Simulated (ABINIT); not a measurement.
# BeSe (F-43m): a self-consistent loop beyond G0W0, cycle by cycle

Wanted: G0W0 and self-consistent gaps of BeSe (F-43m), with the cost of the cycles.

Method: PBE and many-body steps on it, plane waves, in ABINIT 10.8.3.

The database entry behind the starting cell differs from later determinations by our own check (about 1.3 % short), so it need not match the best structure at ambient conditions.

### 1. The starting structure

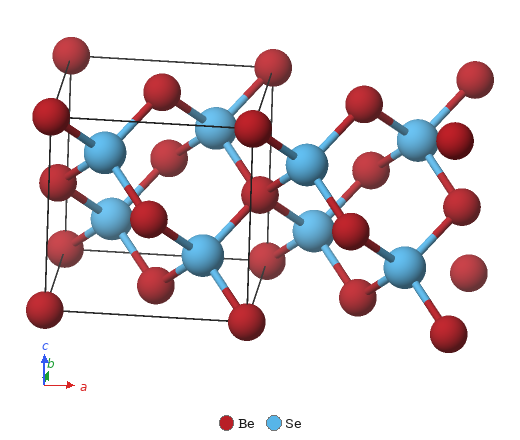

Start, viewed slightly off an axis; beryllium red, selenium blue. 2×1×1 cells are drawn. This picture shows the conventional cell, with its axes. Bonds to atoms that aren't drawn are left out. Some periodic images of atoms are drawn too.

Coordinates:

```cif
data_structure
_symmetry_space_group_name_H-M 'P 1'
_symmetry_Int_Tables_number 1
_cell_length_a 3.5850
_cell_length_b 3.5850
_cell_length_c 3.5850
_cell_angle_alpha 60.000
_cell_angle_beta 60.000
_cell_angle_gamma 60.000
_cell_volume 32.58
loop_
_atom_site_label
_atom_site_type_symbol
_atom_site_fract_x
_atom_site_fract_y
_atom_site_fract_z
_atom_site_occupancy
Be1 Be 0.00000 0.00000 0.00000 1
Se2 Se 0.25000 0.25000 0.25000 1
```

The cell and positions come from the Crystallography Open Database and are kept as given unless a step says otherwise.

### 2. Empty states on the mesh, 4×4×4 mesh, 48 bands

This step: ABINIT 10.8.3; DFT, PBE, plane waves, norm-conserving pseudopotentials.

The sums over transitions need many empty states on a uniform mesh; this step solves for them.

Input file run.abi:

```
acell 3*1.0 Angstrom
rprim 
  0.000000000000 2.535000000000 2.535000000000
  2.535000000000 -0.000000000000 2.535000000000
  2.535000000000 2.535000000000 -0.000000000000
ntypat 2
znucl 4 34
natom 2
typat 1 2
xred 
  0.000000000000 0.000000000000 0.000000000000
  0.250000000000 0.250000000000 0.250000000000
pp_dirpath "pseudos"
pseudos "Be.upf, Se.upf"
ecut 49
ngkpt 4 4 4
nshiftk 1
shiftk 0 0 0
kptopt 1
chksymbreak 0
iscf -2
irdden 1
istwfk *1
nband 48
nbdbuf 4
tolwfr 1e-09
nstep 60
prtvol 0
indata_prefix "in"
outdata_prefix "out"
tmpdata_prefix "tmp"
```

Run with:

```sh
$ OMP_NUM_THREADS=1 mpirun -n 4 abinit run.abi > log
```

Numbers of over 12 decimals in the logs are rounded to 6 here.

Output:

```text
.Version 10.8.3 of ABINIT. v10.8.2 released Aug 2026.

 Symmetries : space group F-4 3 m (#216); Bravais cF (face-center cubic)
[... echo of the input left out ...]
== DATASET  1 ==================================================================
-   mpi_nproc: 4, omp_nthreads: 1 (-1 if OMP is not activated)

--- !DatasetInfo
iteration_state: {dtset: 1, }
dimensions: {natom: 2, nkpt: 8, mband: 48, nsppol: 1, nspinor: 1, nspden: 1, mpw: 3647, }
cutoff_energies: {ecut:  49.0, pawecutdg:  -1.0, }
[...]
1.47418    1.47418    1.47748    1.47748    1.84288    1.87792    1.87792    1.87792
   1.99898    1.99898    1.99898    2.04615    2.04616    2.07445    2.07445    2.07462
 prteigrs : prtvol=0 or 1, do not print more k-points.

== END DATASET(S) ==============================================================
================================================================================

 -outvars: echo values of variables after computation  --------
            nband          48
             nkpt           8
          spgroup         216
 [... the other variables as echoed above ...]

 Calculation completed.
```

Wall time 12 s (4 MPI ranks of Intel Xeon Platinum 8259CL at 2.50GHz (Skylake/Cascade Lake), shared host); peak memory 0.32 GiB; 47 s of CPU time.

Numbers from this step:

* gap: 2.536 eV
* k of the valence top: 0, 0, 0
* k of the conduction bottom: 0.5, 0.5, 0
* least direct gap: 4.698 eV
* k points computed: 8
* lowest point of the top converged band, above the valence top: 44.70 eV

On this mesh the gap is 2.536 eV.

The density comes from a self-consistent run that is not shown.

### 3. Screening, 4×4×4 mesh, 44 bands, screening to 106.1 eV

The RPA dielectric matrix is built and inverted for each q.

This step: RPA screening on PBE, plane waves, norm-conserving pseudopotentials.

run.abi, as its differences from that of step 2:

```diff
@@ -20,10 +20,11 @@
 chksymbreak 0
-iscf -2
-irdden 1
 istwfk *1
-nband 48
-nbdbuf 4
-tolwfr 1e-09
-nstep 60
-prtvol 0
+occopt 1
+irdwfk 1
+optdriver 3
+nband 44
+ecuteps 3.9
+inclvkb 2
+awtr 1
+symchi 1
 indata_prefix "in"
```

Output:

```text
.Version 10.8.3 of ABINIT. v10.8.2 released Aug 2026.

 Symmetries : space group F-4 3 m (#216); Bravais cF (face-center cubic)
[... echo of the input left out ...]
== DATASET  1 ==================================================================
-   mpi_nproc: 4, omp_nthreads: 1 (-1 if OMP is not activated)

--- !DatasetInfo
iteration_state: {dtset: 1, }
dimensions: {natom: 2, nkpt: 8, mband: 44, nsppol: 1, nspinor: 1, nspden: 1, mpw: 3647, }
cutoff_energies: {ecut:  49.0, pawecutdg:  -1.0, }
electrons: {nelect:   2.80000000E+01, charge:   0.00000000E+00, occopt:   1.00000000E+00, tsmear:   1.00000000E-02, }

 SCREENING: Calculation of the susceptibility and dielectric matrices

 Based on a program developped by R.W. Godby, V. Olevano, G. Onida, and L. Reining.
 Incorporated in ABINIT by V. Olevano, G.-M. Rignanese, and M. Torrent.
.Using double precision arithmetic ; gwpc =  8

[... cell and pseudopotentials left out ...]
--------------------------------------------------------------------------------

 ==== K-mesh for the wavefunctions ====
 Number of points in the irreducible wedge :     8
[... list of points left out ...]
 Together with 24 symmetry operations and time-reversal symmetry
 yields    64 points in the full Brillouin Zone.

 ==== Q-mesh for the screening function ====
 Number of points in the irreducible wedge :     8
[... list of points left out ...]
 Together with 24 symmetry operations and time-reversal symmetry
 yields    64 points in the full Brillouin Zone.

 setmesh: FFT mesh size selected  =    27x   27x   27
          total number of points  =        19683

 vcoul_init : cutoff-mode = AUXILIARY_FUNCTION
 q-points for optical limit:   1
     1)      0.000010    0.000020    0.000030

- screening: taking advantage of time-reversal symmetry
- Maximum band index for partially occupied states nbvw = 14
- Remaining bands to be divided among processors   nbcw = 30
- Number of bands treated by each node ~7

 Number of electrons calculated from density =   28.0000; Expected =   28.0000
 average of density, n =  0.127350
 r_s =    1.2330
 omega_plasma =   34.4234 [eV]

 calculating chi0 at frequencies [eV] :
  1    0.000000E+00    0.000000E+00
  2    0.000000E+00    3.442345E+01

--------------------------------------------------------------------------------
  q-point number  1        q = ( 0.000000, 0.000000, 0.000000) [r.l.u.]
--------------------------------------------------------------------------------
[... chi0 elements left out ...]
 For q-point:  0.000010 0.000020 0.000030
  dielectric constant =   6.9439
  dielectric constant without local fields =   7.9425

  Average fulfillment of the sum rule on Im[epsilon] for q-point    1 :     27.56  [%]
[... wings left out ...]
  q-point number  2        q = ( 0.250000, 0.000000, 0.000000) [r.l.u.]
--------------------------------------------------------------------------------
[... chi0 elements left out ...]
  Average fulfillment of the sum rule on Im[epsilon] for q-point    2 :     34.37  [%]

 [... 6 further q-points ...]
```

Run time: 12 s. Hardware: 4 MPI ranks; peak memory 0.59 GiB.

This step gave:

```
ε∞ with local fields, on this mesh, along the program's q direction : 6.944
the same without local fields                                       : 7.942
plasma frequency                                                    : 34.42 eV
plane waves in the screening matrix                                 : 65
```

Local fields lower ε∞ by 13 %. On a Γ-centred mesh this coarse the value itself is usually too large, while a short band sum pulls it down.

### 4. G0W0

The self-energy is evaluated for the states that the input lists, and the levels follow from it, in one-shot runs by the linearised quasiparticle equation.

This step: G0W0 on PBE, plane waves, norm-conserving pseudopotentials.

run.abi, as its differences from that of step 3:

```diff
@@ -23,8 +23,17 @@
 irdwfk 1
-optdriver 3
+optdriver 4
 nband 44
+gwcalctyp 0
+ecutsigx 49
+symsigma 1
+nkptgw 2
+kptgw 
+  0.0000000000 0.0000000000 0.0000000000
+  0.5000000000 0.5000000000 0.0000000000
+bdgw 
+  12 18
+  13 16
 ecuteps 3.9
-inclvkb 2
-awtr 1
-symchi 1
+irdscr 1
+ppmodel 1
 indata_prefix "in"
```

Output:

```text
.Version 10.8.3 of ABINIT. v10.8.2 released Aug 2026.

 Symmetries : space group F-4 3 m (#216); Bravais cF (face-center cubic)
[... echo of the input left out ...]
== DATASET  1 ==================================================================
-   mpi_nproc: 4, omp_nthreads: 1 (-1 if OMP is not activated)

--- !DatasetInfo
iteration_state: {dtset: 1, }
dimensions: {natom: 2, nkpt: 8, mband: 44, nsppol: 1, nspinor: 1, nspden: 1, mpw: 3647, }
cutoff_energies: {ecut:  49.0, pawecutdg:  -1.0, }
electrons: {nelect:   2.80000000E+01, charge:   0.00000000E+00, occopt:   1.00000000E+00, tsmear:   1.00000000E-02, }

 SIGMA: Calculation of the GW corrections

 Based on a program developped by R.W. Godby, V. Olevano, G. Onida, and L. Reining.
 Incorporated in ABINIT by V. Olevano, G.-M. Rignanese, and M. Torrent.
.Using double precision arithmetic ; gwpc =  8

[... cell and pseudopotentials left out ...]
--------------------------------------------------------------------------------

 ==== K-mesh for the wavefunctions ====
 Number of points in the irreducible wedge :     8
[... list of points left out ...]
 Together with 24 symmetry operations and time-reversal symmetry
 yields    64 points in the full Brillouin Zone.

 ==== Q-mesh for screening function ====
 Number of points in the irreducible wedge :     8
[... list of points left out ...]
 Together with 24 symmetry operations and time-reversal symmetry
 yields    64 points in the full Brillouin Zone.

 vcoul_init : cutoff-mode = AUXILIARY_FUNCTION
 q-points for optical limit:   1
     1)      0.000010    0.000020    0.000030
 setmesh: FFT mesh size selected  =    45x   45x   45
          total number of points  =        91125

 Number of electrons calculated from density =   28.0000; Expected =   28.0000
 average of density, n =  0.127350
 r_s =    1.2330
 omega_plasma =   34.4234 [eV]

 === KS Band Gaps ===
  >>>> For spin  1
   Minimum direct gap =   4.6979 [eV], located at k-point      :   0.0000  0.0000  0.0000
   Fundamental gap    =   2.5357 [eV], Top of valence bands at :   0.0000  0.0000  0.0000
                                       Bottom of conduction at :   0.5000  0.5000  0.0000
 SIGMA fundamental parameters:
 PLASMON POLE MODEL  1
 number of plane-waves for SigmaX                 3647
 number of plane-waves for SigmaC and W             65
 number of plane-waves for wavefunctions          3647
 number of bands                                    44
 number of independent spin polarizations            1
 number of spinorial components                      1
 number of k-points in IBZ                           8
 number of q-points in IBZ                           8
 number of symmetry operations                      24
 number of k-points in BZ                           64
 number of q-points in BZ                           64
 number of frequencies for dSigma/dE                 9
 frequency step for dSigma/dE [eV]                0.25
 number of omega for Sigma on real axis              0
 max omega for Sigma on real axis  [eV]           0.00
 zcut for avoiding poles [eV]                     0.10

 EPSILON^-1 parameters (SCR file):
 dimension of the eps^-1 matrix on file             65
 dimension of the eps^-1 matrix used                65
 number of plane-waves for wavefunctions          3647
 number of bands                                    44
 number of q-points in IBZ                           8
 number of frequencies                               2
 number of real frequencies                          1
 number of imag frequencies                          1

 matrix elements of self-energy operator (all in [eV])

 Perturbative Calculation

--- !SelfEnergy_ee
iteration_state: {dtset: 1, }
kpoint     : [   0.000,    0.000,    0.000, ]
spin       : 1
KS_gap     :    4.698
QP_gap     :    5.793
Delta_QP_KS:    1.095
data: !SigmaeeData |
     Band     E0 <VxcDFT>   SigX SigC(E0)      Z dSigC/dE  Sig(E)    E-E0       E
       12   5.164 -14.912 -17.338   1.993   0.815  -0.228 -15.265  -0.353   4.811
       13   5.164 -14.912 -17.338   1.993   0.815  -0.228 -15.265  -0.353   4.811
       14   5.164 -14.912 -17.338   1.993   0.815  -0.228 -15.265  -0.353   4.811
       15   9.862 -12.620  -7.711  -4.006   0.822  -0.216 -11.878   0.742  10.604
       16  10.184 -11.073  -5.992  -3.966   0.818  -0.223 -10.161   0.912  11.096
       17  10.185 -11.073  -5.992  -3.966   0.818  -0.223 -10.161   0.912  11.096
       18  10.185 -11.073  -5.992  -3.966   0.818  -0.223 -10.161   0.912  11.096

--- !SelfEnergy_ee
iteration_state: {dtset: 1, }
kpoint     : [   0.500,    0.500,    0.000, ]
spin       : 1
KS_gap     :    5.348
QP_gap     :    6.466
Delta_QP_KS:    1.119
data: !SigmaeeData |
     Band     E0 <VxcDFT>   SigX SigC(E0)      Z dSigC/dE  Sig(E)    E-E0       E
       13   2.353 -13.198 -16.583   2.538   0.801  -0.249 -13.876  -0.678   1.674
       14   2.353 -13.198 -16.583   2.538   0.801  -0.249 -13.876  -0.678   1.674
       15   7.700  -9.561  -5.427  -3.604   0.830  -0.204  -9.120   0.441   8.141
       16   9.360 -10.469  -5.937  -3.735   0.824  -0.213  -9.812   0.657  10.017

== END DATASET(S) ==============================================================
================================================================================

 -outvars: echo values of variables after computation  --------
           etotal      0.0000000000E+00
            nband          44
             nkpt           8
          spgroup         216
 [... the other variables as echoed above ...]

 Calculation completed.
```

It took 4.9 s on 4 MPI ranks; peak memory 0.63 GiB; 19 s of CPU time.

Numbers from this step:

* G0W0 gap on the points computed: 3.33 eV
* starting gap on the mesh: 2.536 eV
* k of the valence top: 0, 0, 0
* k of the conduction bottom: 0.5, 0.5, 0
* Z at the valence top: 0.815
* Z at the conduction bottom: 0.83
* least direct G0W0 gap on the computed points: 5.793 eV

The gap on the mesh goes from 2.54 eV to 3.33 eV, a correction of +0.79 eV.

### 5. evGW0, cycle 1

This step: evGW0 on PBE, plane waves, norm-conserving pseudopotentials.

run.abi, as its differences from that of step 4:

```diff
@@ -25,12 +25,24 @@
 nband 44
-gwcalctyp 0
+gwcalctyp 10
 ecutsigx 49
 symsigma 1
-nkptgw 2
+nkptgw 8
 kptgw 
   0.0000000000 0.0000000000 0.0000000000
+  0.2500000000 0.0000000000 0.0000000000
+  0.5000000000 0.0000000000 0.0000000000
+  0.2500000000 0.2500000000 0.0000000000
+  0.5000000000 0.2500000000 0.0000000000
+  -0.2500000000 0.2500000000 0.0000000000
   0.5000000000 0.5000000000 0.0000000000
+  -0.2500000000 0.5000000000 0.2500000000
 bdgw 
   12 18
-  13 16
+  12 18
+  12 18
+  12 18
+  12 18
+  12 18
+  12 18
+  12 18
 ecuteps 3.9
```

Output:

```text
.Version 10.8.3 of ABINIT. v10.8.2 released Aug 2026.

 Symmetries : space group F-4 3 m (#216); Bravais cF (face-center cubic)
[... echo of the input left out ...]
== DATASET  1 ==================================================================
-   mpi_nproc: 4, omp_nthreads: 1 (-1 if OMP is not activated)

--- !DatasetInfo
iteration_state: {dtset: 1, }
dimensions: {natom: 2, nkpt: 8, mband: 44, nsppol: 1, nspinor: 1, nspden: 1, mpw: 3647, }
cutoff_energies: {ecut:  49.0, pawecutdg:  -1.0, }
electrons: {nelect:   2.80000000E+01, charge:   0.00000000E+00, occopt:   1.00000000E+00, tsmear:   1.00000000E-02, }

 SIGMA: Calculation of the GW corrections

 Based on a program developped by R.W. Godby, V. Olevano, G. Onida, and L. Reining.
 Incorporated in ABINIT by V. Olevano, G.-M. Rignanese, and M. Torrent.
.Using double precision arithmetic ; gwpc =  8

[... cell and pseudopotentials left out ...]
--------------------------------------------------------------------------------

 ==== K-mesh for the wavefunctions ====
 Number of points in the irreducible wedge :     8
[... list of points left out ...]
 Together with 24 symmetry operations and time-reversal symmetry
 yields    64 points in the full Brillouin Zone.

 ==== Q-mesh for screening function ====
 Number of points in the irreducible wedge :     8
[... list of points left out ...]
 Together with 24 symmetry operations and time-reversal symmetry
 yields    64 points in the full Brillouin Zone.

 vcoul_init : cutoff-mode = AUXILIARY_FUNCTION
 q-points for optical limit:   1
     1)      0.000010    0.000020    0.000030
 setmesh: FFT mesh size selected  =    45x   45x   45
          total number of points  =        91125

 Number of electrons calculated from density =   28.0000; Expected =   28.0000
[...]
spin       : 1
KS_gap     :    5.348
QP_gap     :    6.466
Delta_QP_KS:    1.119
data: !SigmaeeData |
     Band     E_DFT   <VxcDFT>   E(N-1)  <Hhartree>   SigX  SigC[E(N-1)]    Z     dSigC/dE  Sig[E(N)]  DeltaE  E(N)_pert E(N)_diago
[...]
--- !SelfEnergy_ee
iteration_state: {dtset: 1, }
kpoint     : [  -0.250,    0.500,    0.250, ]
spin       : 1
KS_gap     :    9.701
QP_gap     :   11.117
Delta_QP_KS:    1.416
data: !SigmaeeData |
     Band     E_DFT   <VxcDFT>   E(N-1)  <Hhartree>   SigX  SigC[E(N-1)]    Z     dSigC/dE  Sig[E(N)]  DeltaE  E(N)_pert E(N)_diago
[...]
17    12.563   -10.271    12.563    22.834    -5.005    -4.287     0.819    -0.221    -9.469     0.802    13.365    13.578
       18    13.458   -13.047    13.458    26.505    -7.136    -4.480     0.803    -0.246   -11.898     1.149    14.607    14.889

 New Fermi energy :        2.381713E-01 Ha ,    6.480971E+00 eV

 === QP Band Gaps ===
  >>>> For spin  1
   Minimum direct gap =   6.0337 [eV], located at k-point      :   0.0000  0.0000  0.0000
   Fundamental gap    =   3.4997 [eV], Top of valence bands at :   0.0000  0.0000  0.0000
                                       Bottom of conduction at :   0.5000  0.5000  0.0000

 writing QP data on file : out_QPS

 Convergence of QP corrections
 >>>>> For spin  1 <<<<<
.  kptgw no:  1; Maximum DeltaE = ( -13.191  -0.000) for band index:  5
.  kptgw no:  2; Maximum DeltaE = (  -0.353  -0.000) for band index:  7
.  kptgw no:  3; Maximum DeltaE = (   0.742  -0.000) for band index:  1
[...]
.  kptgw no:  7; Maximum DeltaE = (  -0.487   0.000) for band index:  7
.  kptgw no:  8; Maximum DeltaE = (  -0.678   0.000) for band index:  7

== END DATASET(S) ==============================================================
================================================================================

 -outvars: echo values of variables after computation  --------
           etotal      0.0000000000E+00
            nband          44
             nkpt           8
          spgroup         216
 [... the other variables as echoed above ...]

 Calculation completed.
```

Wall time 21 s (4 MPI ranks); peak memory 0.97 GiB.

This step gave:

| Item | Value |
| --- | --- |
| quasiparticle gap on the mesh | 3.5 eV |
| gap of the density functional on the mesh | 2.536 eV |
| k of the valence top | 0, 0, 0 |
| k of the conduction bottom | 0.5, 0.5, 0 |
| Z at the valence top | 0.815 |
| Z at the conduction bottom | 0.83 |
| least direct quasiparticle gap on the computed points | 6.034 eV |

Against G0W0 in ABINIT (4×4×4 mesh, 44 bands, screening to 106.1 eV, Godby-Needs plasmon pole), the gap moves by +0.170 eV. This first cycle still uses the starting levels; it takes the full correction, at all points of the mesh, and its linearised value is 3.330 eV.

### 6. evGW0, cycle 2

The corrected levels of the last cycle go back in.

run.abi, as its differences from that of step 5:

```diff
@@ -50,2 +50,3 @@
 ppmodel 1
+irdqps 1
 indata_prefix "in"
```

Output:

```text
.Version 10.8.3 of ABINIT. v10.8.2 released Aug 2026.

 Symmetries : space group F-4 3 m (#216); Bravais cF (face-center cubic)
[... echo of the input left out ...]
== DATASET  1 ==================================================================
-   mpi_nproc: 4, omp_nthreads: 1 (-1 if OMP is not activated)

--- !DatasetInfo
iteration_state: {dtset: 1, }
dimensions: {natom: 2, nkpt: 8, mband: 44, nsppol: 1, nspinor: 1, nspden: 1, mpw: 3647, }
cutoff_energies: {ecut:  49.0, pawecutdg:  -1.0, }
[...]
.  kptgw no:  6; Maximum DeltaE = (   0.054   0.000) for band index:  7
.  kptgw no:  7; Maximum DeltaE = (   0.073   0.000) for band index:  6
.  kptgw no:  8; Maximum DeltaE = (   0.065  -0.000) for band index:  7

== END DATASET(S) ==============================================================
================================================================================

 -outvars: echo values of variables after computation  --------
           etotal      0.0000000000E+00
            nband          44
             nkpt           8
          spgroup         216
 [... the other variables as echoed above ...]

 Calculation completed.
```

Elapsed: 19 s, on 4 MPI ranks; peak memory 0.97 GiB.

Numbers from this step:

```
quasiparticle gap on the mesh                         : 3.449 eV
gap of the density functional on the mesh             : 2.536 eV
k of the valence top                                  : 0, 0, 0
k of the conduction bottom                            : 0.5, 0.5, 0
least direct quasiparticle gap on the computed points : 5.946 eV
```

Against the cycle before, the gap moves by −0.051 eV.

[end of part 1 of 3]

[Paths, hosts, dates, memory and timing lines, banners, echoed tables and standing remarks are left out of the program output.]

[Logs are printed without paths, hosts, clocks, repeated set-up lines and the standing remarks that a program may print on its own settings, such as how far it seeks lower states.]

[Runs of the session that timed out or met a known fault of the program may be left out.]

[Hosts, paths, dates, database ids (printed as entryN), source tags and the programs' standing remarks are cut or masked in the printed files.]

[G0W0 gaps are taken among the corrected bands and points alone; a level outside them can change the order at an edge.]

[Where the unnamed code stands beside ABINIT at settings called matched, ABINIT's density can come from a denser mesh and the files from another edition; pairs whose starting gaps differed by over 0.03 eV were left out, so agreement reads better than it is.]
